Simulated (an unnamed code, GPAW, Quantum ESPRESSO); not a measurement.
# Monolayer H-TiS2: surface electronic structure

Aim: the bands that angle-resolved photoemission would see on monolayer H-TiS2, and the vacuum level.

Program: unnamed code, Quantum ESPRESSO 7.5 and GPAW 26.7.0. Level of theory: DFT, PBEsol, plane-wave PAW, default files, scalar-relativistic, in the first sound run; inputs show where later runs differ. Results are calculated unless marked as measured.

### Step 1. Set-up

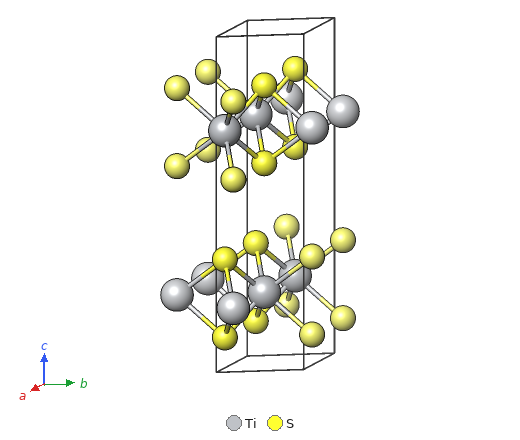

Start, viewed slightly off an axis; titanium light grey, sulfur yellow. 2×1×1 cells are drawn. Some periodic images of atoms are drawn too.

### Step 2. The crystal that the slab is cut from

The crystal itself, as given and without relaxation, is the reference for what the surface changes.

input.yaml

```yaml
crystal:
  lattice:
    - [3.3481521352, 0.0, 0.0]
    - [-1.6740760676, 2.8995848048, 0.0]
    - [0.0, 0.0, 12.95902]
  atoms:
    - { symbol: Ti, position: [0.3333333333, 0.6666666667, 0.25] }
    - { symbol: Ti, position: [0.6666666667, 0.3333333333, 0.75] }
    - { symbol: S, position: [0.6666666667, 0.3333333333, 0.133844] }
    - { symbol: S, position: [0.3333333333, 0.6666666667, 0.866156] }
    - { symbol: S, position: [0.3333333333, 0.6666666667, 0.633844] }
    - { symbol: S, position: [0.6666666667, 0.3333333333, 0.366156] }
kpoints:
  mp_grid: { grid: [12, 12, 2] }
scf:
  occupations: { method: fermi_dirac, width: 0.02 }
  n_extra_bands: 4
hamiltonian:
  xc: pbesol
  pseudopotentials: { kind: paw }
output:
  forces: true
  stress: true
```

On the command line:

```console
$ dft run input.yaml --threads 8 --pin off --max-ram 14336MiB --backend cpu --events-out ev --progress --plain --runs-dir out
```

Numbers of over 12 decimals in the logs are rounded to 6 here.

What it wrote:

```text
scf.n_extra_bands = 4 over 24 filled bands (N_el = 48.0): the run solves 28 bands
Engine: dft, x86_64-unknown-linux-gnu
Pseudopotentials: kind: paw
Pseudopotential: Ti, paw, valence charge 12, recommended cutoff 420 eV (normal), Ti.paw
Pseudopotential: S, paw, valence charge 6, recommended cutoff 420 eV (normal), S.paw
Functional definition: PBEsol
  exchange = pbesol_x
  correlation = pbesol_c
Crystal: 6 atoms, lattice volume = 125.809 Å³
Basis set: ecut = 420 eV, 2527 PW (Γ), exchange–correlation on 48×48×180 points (8 copies of the dense FFT grid, shifted against one another)
Bands: 28, of which v1, the nominal top of the filled ones, is band 24 counted from 1 (23 counted from 0)
Symmetry: 24 space group operations
Space group: P63/mmc (ITA 194), of the structure as read, at distance tolerance 5.0e-5 Å
k-points: 38 of 288
Non-local potential: Ti, projectors of the file, l = 0: 3, l = 1: 2, l = 2: 3, l = 3: 1
Non-local potential: S, projectors of the file, l = 0: 2, l = 1: 2, l = 2: 2
PAW form: soft (Blöchl's): semilocal exchange-correlation on the pseudo side does not see the compensation charge
PAW frozen core: Ti, regenerated for the run's functional, and the local potential with it (the file was generated under x = pbe(κ = 0.804, μ = 0.219515), c = pbe(β = 0.066725))
PAW frozen core: S, regenerated for the run's functional, and the local potential with it (the file was generated under x = pbe(κ = 0.804, μ = 0.219515), c = pbe(β = 0.066725))
PAW one-centre angular grid: Ti, 590 points (default); XC on 64 Gauss nodes
PAW one-centre angular grid: S, 110 points (default); XC on 64 Gauss nodes
Initial density: superposition of atomic densities (neutral atoms: chi_scale 0, normalization atom), corrected by the library's trained network
Initial wavefunctions: pseudopotential atomic-orbital guess
Functional: x = pbesol(κ = 0.804, μ = 0.123457), c = pbesol(β = 0.046)
SCF iter   1: F=—  HF=-8494.511017 eV  |F-HF|=—  |Δ(HF+E_count)|=         —  Δρ=5.81e-3  dr2=2.69e-2  ethr=1.77e-3  ⟨swp⟩=6.0  Hψ=4747  notcnv=0
preconditioner: auto → Resta (q_TF=auto, 2.324 Å⁻¹)  ε∞=10.1  [insulator: Δε(μ)=0.159 eV  Ē_g=6.222 eV  σ=0.020 eV  W_gap=0.96  n_scr=26 (ndim 8)  ℏωp=18.7 eV  f_vac=0.054  D(μ)=0.12/eV (n_scr^D=0)  ε∞_Penn≈10.1]
SCF iter   2: F=—  HF=-8494.510713 eV  |F-HF|=—  |Δ(HF+E_count)|=   3.05e-4  Δρ=3.30e-3  dr2=9.27e-3  ethr=5.61e-5  ⟨swp⟩=2.8  Hψ=2007  notcnv=0
preconditioner: auto → LDOS  [insulator: Δε(μ)=0.134 eV  Ē_g=6.194 eV  σ=0.020 eV  W_gap=0.93  n_scr=26 (ndim 8)  ℏωp=18.7 eV  f_vac=0.054  D(μ)=0.21/eV (n_scr^D=2)  ε∞_Penn≈10.1  β→1.0]
SCF iter   3: F=—  HF=-8494.512973 eV  |F-HF|=—  |Δ(HF+E_count)|=   2.26e-3  Δρ=2.78e-3  dr2=1.79e-2  ethr=1.93e-5  ⟨swp⟩=2.5  Hψ=1853  notcnv=0
SCF iter   4: F=—  HF=-8494.510739 eV  |F-HF|=—  |Δ(HF+E_count)|=   2.23e-3  Δρ=2.19e-4  dr2=6.56e-5  ethr=1.93e-5  ⟨swp⟩=2.1  Hψ=1656  notcnv=0
SCF iter   5: F=—  HF=-8494.510830 eV  |F-HF|=—  |Δ(HF+E_count)|=   9.18e-5  Δρ=8.88e-5  dr2=1.90e-5  ethr=1.37e-7  ⟨swp⟩=2.0  Hψ=1668  notcnv=0
SCF iter   6: F=—  HF=-8494.510829 eV  |F-HF|=—  |Δ(HF+E_count)|=   9.61e-7  Δρ=2.50e-5  dr2=1.44e-6  ethr=3.96e-8  ⟨swp⟩=2.0  Hψ=1520  notcnv=0
SCF iter   7: F=-8494.510829 eV  HF=-8494.510829 eV  |F-HF|=1.71e-8  |Δ(HF+E_count)|=   3.08e-7  Δρ=7.99e-6  dr2=7.40e-8  ethr=2.08e-10  ⟨swp⟩=3.2  Hψ=4630  notcnv=0
SCF 1 converged in 7 iterations: F = -8494.510829 eV  dr2 = 7.40e-8
  greatest PAW one-centre occupation: 0.999 electrons in one spin orbital (limit 2), on the Ti atom at site 1 (counted from 0), in its partial waves of l = 0
SCF converged after 7 iterations
Free energy (F): -8494.510829 eV
Harris-Foulkes:  -8494.510829 eV  (|F-HF|=1.71e-8)
Internal energy: -8494.510469 eV  (E = F + TS)
E sigma→0 (E₀):  -8494.510649 eV
Entropy (-TS):   -0.000361 eV (-0.060 meV/atom)
Fermi energy:    6.276279 eV
--- Per-component energies (eV) ---
  E_band       = -481.734594
  E_kinetic    = 968.105991
  E_local      = -3785.285695  (includes V_loc(G=0)·N_el)
  E_nonlocal   = 130.034352
  E_hartree    = 1577.570303
  E_xc         = -577.826069
  E_vxc        = -592.323868  (∫ρ·V_xc dr)
  E_paw        = -4379.464105  (= ΣΔE_a)
  E_vpaw       = -357.410898  (= ΣTr[D̂ρ^β])
  E_aug_tail   = 0.000253  (compensation charges beyond the density's cutoff)
  E_ewald      = -2428.172065
  E_core_change = 0.526566  (= ΣΔE_core)
  E_smearing   = -0.000361  (= −TS)
  E_closure    = 0.000000  (closes the sum)
  Σ components = -8494.510829   (vs F -8494.510829, Δ=0.00e0)
--- Forces (eV/Å), atoms counted from 1 ---
  atom   1  Ti     0.00000000    -0.00000000     0.00000000
  atom   2  Ti     0.00000000     0.00000000     0.00000000
  atom   3  S      0.00000000    -0.00000000     0.22694193
  atom   4  S     -0.00000000     0.00000000    -0.22694193
  atom   5  S      0.00000000     0.00000000     0.22694193
  atom   6  S     -0.00000000    -0.00000000    -0.22694193
  max |Σ_I F_I| component: 5.55e-17 eV/Å
--- Stress (GPa, compression-positive) ---
       -3.723783       0.000000       0.000000
        0.000000      -3.723783       0.000000
        0.000000       0.000000      -2.310007
  P = ⅓ Tr σ = -3.2525 GPa (-32.525 kbar)
```

Run time: 1.1 s. Hardware: 8 threads of Intel Xeon at 2.60GHz (Ice Lake), shared host; peak memory 0.64 GiB; 6.6 s of CPU time.

Numbers from this step:

```yaml
free_energy: -8494.5108 eV
energy_at_zero_smearing: -8494.5106 eV
fermi_energy: 6.276 eV
gap_by_band_count: 0.1383 eV
symmetry_operations: 24
pressure: -3.253 GPa
```

At this lattice the functional leaves a pressure of -3.3 GPa, which narrows the bands against the functional's own equilibrium.

The run ends at a pressure of -3.25 GPa, with forces up to 0.23 eV/Å.

### Step 3. Relaxing the atoms

System of this step: TiS2. The cell holds 3 atoms: 2 S and 1 Ti. Cell: a = 3.348 Å, b = 3.348 Å, c = 18.011 Å, α = 90.0°, β = 90.0°, γ = 120.0°. It derives from TiS2. How the cell was made: sheets cut from a layered crystal; 1 sheet. Regions: L1, 1 atom (1 S); L2, 1 atom (1 Ti); L3, 1 atom (1 S). Vacuum lies along c.

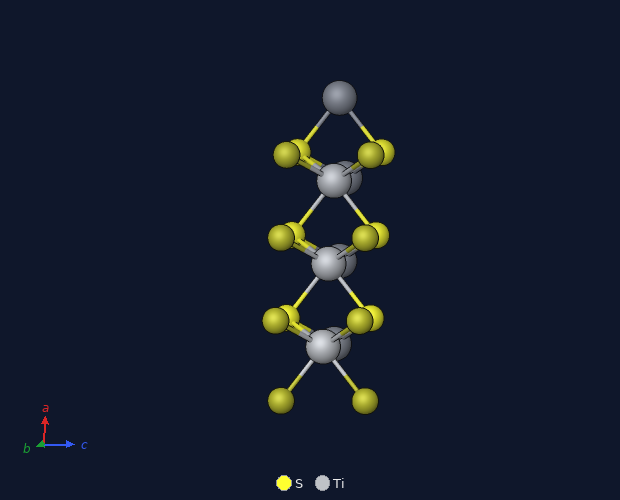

The cell of this step (sulfur yellow, titanium light grey). 3×1×1 cells are drawn. Some periodic images of atoms are drawn too.

Levels and vacuum steps follow bond lengths, so the atoms are relaxed first. A dispersion term is on.

input.yaml

```yaml
crystal:
  lattice:
    - [3.348152135, 0.0, 0.0]
    - [-1.674076068, 2.899584805, 0.0]
    - [0.0, 0.0, 18.0105358542]
  atoms:
    - { symbol: S, position: [0.666666667, 0.333333333, 0.583577076] }
    - { symbol: Ti, position: [0.333333333, 0.666666667, 0.5] }
    - { symbol: S, position: [0.666666667, 0.333333333, 0.416422924] }
kpoints:
  mp_grid: { grid: [6, 6, 1] }
scf:
  occupations: { method: fermi_dirac, width: 0.02 }
  n_extra_bands: 8
hamiltonian:
  xc: pbesol
  pseudopotentials: { kind: paw }
  dispersion: d3bj
output:
  forces: true
  write_potential: true
  volumetric_format: []
relax:
  f_tol: 0.03
  max_steps: 45
```

What it wrote:

```text
[...]
Crystal: 3 atoms, lattice volume = 174.851 Å³
Basis set: ecut = 420 eV, 3481 PW (Γ), exchange–correlation on 48×48×250 points (8 copies of the dense FFT grid, shifted against one another)
Bands: 20, of which v1, the nominal top of the filled ones, is band 12 counted from 1 (11 counted from 0)
Symmetry: 12 space group operations
[...]
k-points: 7 of 36 (time reversal used)
[...]
SCF iter   1: F=—  HF=-4247.853660 eV  |F-HF|=—  |Δ(HF+E_count)|=         —  Δρ=3.48e-3  dr2=1.64e-2  ethr=1.77e-3  ⟨swp⟩=8.4  Hψ=855  notcnv=0  defer=1
[...]
SCF iter   6: F=-4247.855246 eV  HF=-4247.855245 eV  |F-HF|=1.00e-6  |Δ(HF+E_count)|=   2.63e-5  Δρ=3.12e-5  dr2=1.65e-6  ethr=9.38e-8  ⟨swp⟩=11.7  Hψ=1095  notcnv=0
SCF 1 converged in 6 iterations: F = -4247.855246 eV  dr2 = 1.65e-6
[...]
relax step   1: F+E_penalty+E_count = -4247.85524555 eV  Δ(F+E_penalty+E_count) = +0.000e0 eV  max|allowed force component| = 3.079e-1 eV/Å  Δτ_max = 0.0000 Å  (6 SCF iters, dr2 threshold 2.25e-5 eV, accepted)
[...]
iter 1 solved again at ethr=3.89e-5 eV; its pass at ethr=3.10e-3 eV (dr2=9.34e-3 eV) is discarded
[...]
SCF iter   5: F=-4247.859834 eV  HF=-4247.859835 eV  |F-HF|=1.08e-6  |Δ(HF+E_count)|=   1.94e-6  Δρ=3.19e-5  dr2=1.60e-6  ethr=2.47e-8  ⟨swp⟩=12.0  Hψ=1043  notcnv=0
SCF 2 converged in 5 iterations: F = -4247.859834 eV  dr2 = 1.60e-6
relax step   2: F+E_penalty+E_count = -4247.85983379 eV  Δ(F+E_penalty+E_count) = -4.588e-3 eV  max|allowed force component| = 1.572e-1 eV/Å  Δτ_max = 0.0294 Å  (5 SCF iters, dr2 threshold 5.92e-6 eV, accepted)
SCF iter   1: F=—  HF=-4247.861581 eV  |F-HF|=—  |Δ(HF+E_count)|=         —  Δρ=5.60e-4  dr2=1.15e-3  ethr=4.47e-5  ⟨swp⟩=2.9  Hψ=339  notcnv=0  defer=21
[...]
SCF iter   4: F=-4247.861348 eV  HF=-4247.861349 eV  |F-HF|=7.94e-7  |Δ(HF+E_count)|=   5.91e-6  Δρ=2.40e-5  dr2=1.26e-6  ethr=6.43e-9  ⟨swp⟩=10.7  Hψ=1032  notcnv=0
SCF 3 converged in 4 iterations: F = -4247.861348 eV  dr2 = 1.26e-6
relax step   3: F+E_penalty+E_count = -4247.86134825 eV  Δ(F+E_penalty+E_count) = -1.514e-3 eV  max|allowed force component| = 2.149e-3 eV/Å  Δτ_max = 0.0096 Å  (4 SCF iters, dr2 threshold 1.54e-6 eV, accepted)
[...]
SCF iter   5: F=-4247.861349 eV  HF=-4247.861349 eV  |F-HF|=2.98e-9  |Δ(HF+E_count)|=   1.57e-8  Δρ=1.33e-6  dr2=4.19e-9  ethr=4.17e-10  ⟨swp⟩=9.7  Hψ=766  notcnv=0
SCF 4 converged in 5 iterations: F = -4247.861349 eV  dr2 = 4.19e-9
relax step   4: F+E_penalty+E_count = -4247.86134887 eV  Δ(F+E_penalty+E_count) = -6.208e-7 eV  max|allowed force component| = 1.828e-3 eV/Å  Δτ_max = 0.0000 Å  (5 SCF iters, accepted)
NSCF: frozen V_eff on 7 k-points
the band table was solved once a step of the walk had ended and its energy, with any forces and stress, was formed, with the checks that follow a solve (1140 applications of the Hamiltonian). They found nothing against the state; the energy, forces and stress were not computed again (output.eigenvalues in the input reference)
SCF converged after 5 iterations
Free energy (F): -4247.861349 eV
[...]
Internal energy: -4247.861349 eV  (E = F + TS)
E sigma→0 (E₀):  -4247.861349 eV
Fermi energy:    -1.917778 eV
[...]
--- Forces (eV/Å), atoms counted from 1 ---
  atom   1  S     -0.00000000     0.00000000     0.00182809
  atom   2  Ti    -0.00000000     0.00000000    -0.00000000
  atom   3  S     -0.00000000     0.00000000    -0.00182809
  max |Σ_I F_I| component: 3.89e-16 eV/Å
--- Band table (eV; the first three rows and the last of 7) ---
  k-point 0: bands = [... 8 lower, -3.5918, -2.6272, -2.5732, -2.5732, -0.4654, 0.9721, 0.9721, 1.2395, ... 4 higher]
  k-point 1: bands = [... 8 lower, -3.5879, -3.4041, -3.0086, -2.3095, -0.8403, 0.8240, 0.8734, 0.9125, ... 4 higher]
  k-point 2: bands = [... 8 lower, -4.9438, -3.6577, -3.0325, -2.5088, -1.5376, 0.4736, 0.7641, 1.4424, ... 4 higher]
  k-point 6: bands = [... 8 lower, -5.4395, -4.7739, -4.2278, -2.7083, -0.9795, -0.0370, 1.2683, 1.5312, ... 4 higher]
--- Relaxed structure (4 steps of the walk, 4 accepted, 0 SCFs on fresh bases) ---
  F+E_penalty+E_count = -4247.86134887 eV   max|allowed force component| = 1.828e-3 eV/Å
  atoms:
    - { symbol: S, position: [0.666667, 0.333333, 0.582479] }
    - { symbol: Ti, position: [0.333333, 0.666667, 0.5] }
    - { symbol: S, position: [0.666667, 0.333333, 0.417521] }
```

Run time: 1.4 s. Hardware: 8 threads; peak memory 0.55 GiB.

The steps of the relaxation:

```
step  energy less that of the first step (eV)  largest force component (eV/Å)
   1                                   0.0000                          0.3079
   2                                  -0.0046                          0.1572
   3                                  -0.0061                          0.0021
   4                                  -0.0061                          0.0018
```

The run keeps the 12 symmetry operations that it works with, so distortions that break them were not tested.

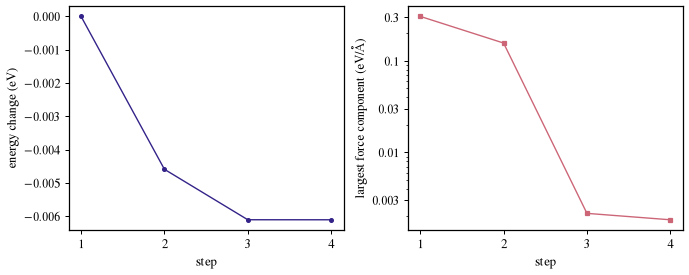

Energy and largest force along the relaxation.

The atoms that moved most (Å):

```
atom     dx     dy      dz  length
  S3  0.000  0.000   0.020   0.020
  S1  0.000  0.000  -0.020   0.020
```

Final coordinates:

```cif
data_structure
_symmetry_space_group_name_H-M 'P 1'
_symmetry_Int_Tables_number 1
_cell_length_a 3.3482
_cell_length_b 3.3482
_cell_length_c 18.0105
_cell_angle_alpha 90.000
_cell_angle_beta 90.000
_cell_angle_gamma 120.000
_cell_volume 174.85
loop_
_atom_site_label
_atom_site_type_symbol
_atom_site_fract_x
_atom_site_fract_y
_atom_site_fract_z
_atom_site_occupancy
S1 S 0.66667 0.33333 0.58248 1
Ti2 Ti 0.33333 0.66667 0.50000 1
S3 S 0.66667 0.33333 0.41752 1
```

A gap read on the k-mesh alone can miss the band edges.

Numbers from this step:

| Quantity | Value |
| --- | --- |
| free energy | -4247.8613 eV |
| Fermi energy | -1.918 eV |
| symmetry operations | 12 |
| gap on the k-mesh | 0.7075 eV |
| ionisation potential, upper face | 6.796 eV |
| upper vacuum level less the lowest empty level (Kohn–Sham affinity) | 6.088 eV |
| ionisation potential, lower face | 6.796 eV |

The relaxation ends 2.0 meV an atom lower, with a largest force component of 0.0018 eV/Å.

### Step 4. Bands by layer

The main run: bands along the zone's path, the projected DOS and the planar potential.

input.yaml

```yaml
crystal:
  lattice:
    - [3.3481521352, 3.0e-10, 0.0]
    - [-1.6740760679, 2.8995848047, 0.0]
    - [0.0, 0.0, 18.0105358542]
  atoms:
    - { symbol: S, position: [0.6666666667, 0.3333333333, 0.5824786882] }
    - { symbol: Ti, position: [0.3333333333, 0.6666666667, 0.5] }
    - { symbol: S, position: [0.6666666667, 0.3333333333, 0.4175213118] }
kpoints:
  mp_grid: { grid: [12, 12, 1] }
scf:
  occupations: { method: fermi_dirac, width: 0.02 }
  n_extra_bands: 8
hamiltonian:
  xc: pbesol
  pseudopotentials: { kind: paw }
output:
  forces: true
  write_potential: true
  volumetric_format: []
  efg: { contact_densities: true }
  dos:
    projected: true
    de: 0.05
    e_range: [-30, 12]
    method: { smearing: { sigma: 0.12, scheme: gaussian } }
  eigenstates:
    kpoints:
      - [0.33333333, 0.33333333, 0.0]
      - [0.31666667, 0.31666667, 0.0]
      - [0.3, 0.3, 0.0]
      - [0.28333333, 0.28333333, 0.0]
      - [0.26666667, 0.26666667, 0.0]
      - [0.25, 0.25, 0.0]
      # [... 40 more points ...]
      - [0.36666667, 0.26666667, 0.0]
      - [0.35, 0.3, 0.0]
    e_range: [-8.0, 6.0]
    unfold:
      supercell_matrix: [[1, 0, 0], [0, 1, 0], [0, 0, 1]]
      layers:
        axis: 3
        edges: [0.195429, 0.438141, 0.466686, 0.533314, 0.561859, 0.80457]
```

What it wrote:

```text
[...]
Crystal: 3 atoms, lattice volume = 174.851 Å³
Basis set: ecut = 420 eV, 3481 PW (Γ), exchange–correlation on 48×48×250 points (8 copies of the dense FFT grid, shifted against one another)
Bands: 20, of which v1, the nominal top of the filled ones, is band 12 counted from 1 (11 counted from 0)
Symmetry: 12 space group operations
[...]
k-points: 19 of 144 (time reversal used)
[...]
SCF iter   1: F=—  HF=-4247.227336 eV  |F-HF|=—  |Δ(HF+E_count)|=         —  Δρ=3.65e-3  dr2=1.93e-2  ethr=1.77e-3  ⟨swp⟩=8.4  Hψ=2392  notcnv=0  defer=1
[...]
SCF iter   8: F=-4247.228937 eV  HF=-4247.228937 eV  |F-HF|=1.16e-8  |Δ(HF+E_count)|=   8.97e-8  Δρ=3.29e-6  dr2=2.04e-8  ethr=4.17e-10  ⟨swp⟩=18.4  Hψ=3193  notcnv=0
SCF 1 converged in 8 iterations: F = -4247.228937 eV  dr2 = 2.04e-8
[...]
SCF converged after 8 iterations
Free energy (F): -4247.228937 eV
[...]
Internal energy: -4247.228937 eV  (E = F + TS)
E sigma→0 (E₀):  -4247.228937 eV
Fermi energy:    -1.919482 eV
[...]
--- Forces (eV/Å), atoms counted from 1 ---
  atom   1  S      0.00000000    -0.00000000     0.05922742
  atom   2  Ti    -0.00000000     0.00000000     0.00000000
  atom   3  S     -0.00000000    -0.00000000    -0.05922742
  max |Σ_I F_I| component: 7.40e-17 eV/Å
--- PAW observables at the nuclei: V_zz in 10²¹ V/m², potentials from the cell's mean, atoms counted from 1 ---
  atom   1  S  V_zz =    -4.988647   η = 0.0000   by run symmetry: allowed
            electrostatic potential = -1624.021431 V   contact ρ = 19703.074244 e/Å³
  atom   2  Ti V_zz =    -5.384454   η = 0.0000   by run symmetry: allowed
            electrostatic potential = -2515.302677 V   contact ρ = 56639.069319 e/Å³
  atom   3  S  V_zz =    -4.988647   η = 0.0000   by run symmetry: allowed
            electrostatic potential = -1624.021431 V   contact ρ = 19703.074244 e/Å³
--- Band table (eV; the first three rows and the last of 19) ---
  k-point 0: bands = [... 8 lower, -3.5942, -2.6288, -2.5749, -2.5749, -0.4659, 0.9707, 0.9707, 1.2372, ... 4 higher]
  k-point 1: bands = [... 8 lower, -3.5440, -3.0248, -2.7032, -2.3467, -0.5532, 0.8681, 1.0839, 1.0983, ... 4 higher]
  k-point 2: bands = [... 8 lower, -3.5895, -3.4064, -3.0102, -2.3111, -0.8413, 0.8227, 0.8716, 0.9102, ... 4 higher]
  k-point 18: bands = [... 8 lower, -5.4411, -4.7759, -4.2293, -2.7097, -0.9820, -0.0378, 1.2657, 1.5301, ... 4 higher]
```

Run time: 2.8 s. Hardware: 8 threads; peak memory 0.62 GiB; 17 s of CPU time.

Numbers from this step:

| Quantity | Value |
| --- | --- |
| free energy | -4247.2289 eV |
| Fermi energy | -1.919 eV |
| gap on the k-mesh | 0.6489 eV |
| zero of energy | valence-band maximum |
| share of occupied states in no projected shell | 0.011 of the occupied states in the window |
| ionisation potential, upper face | 6.744 eV |
| upper vacuum level less the lowest empty level (Kohn–Sham affinity) | 6.122 eV |
| ionisation potential, lower face | 6.744 eV |
| gap on the path | 0.622 eV |

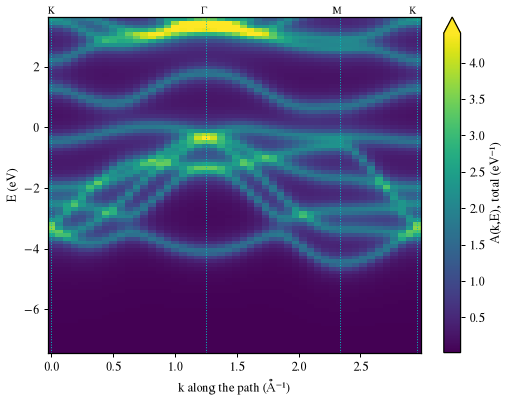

A(k,E), total over k along the path and E. Zero: valence-band maximum.

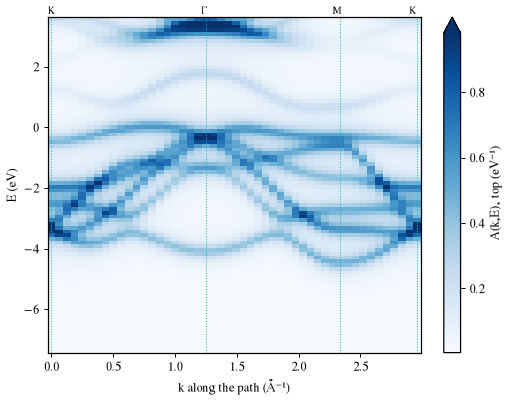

A(k,E), top over k along the path and E. Zero: valence-band maximum.

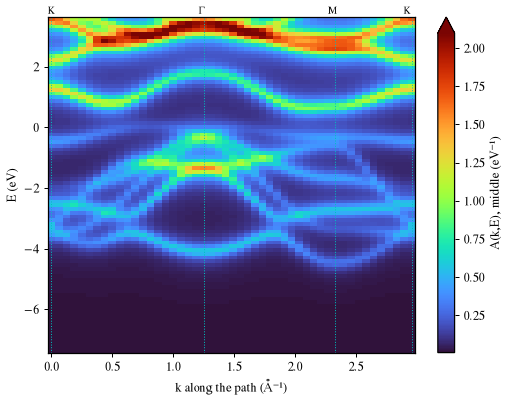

A(k,E), middle over k along the path and E. Zero: valence-band maximum.

(Continued in part 2 of 6.)

[Logs are printed without paths, hosts, clocks, repeated set-up lines and the standing remarks that a program may print on its own settings, such as how far it seeks lower states.]

[Hosts, paths, dates, database ids (printed as entryN), source tags and the programs' standing remarks are cut or masked in the printed files.]

[Maps of the electrostatic potential energy from the unnamed code leave out the sawtooth potential of an applied field or a dipole correction, so their vacuum need not be flat; work functions include it.]
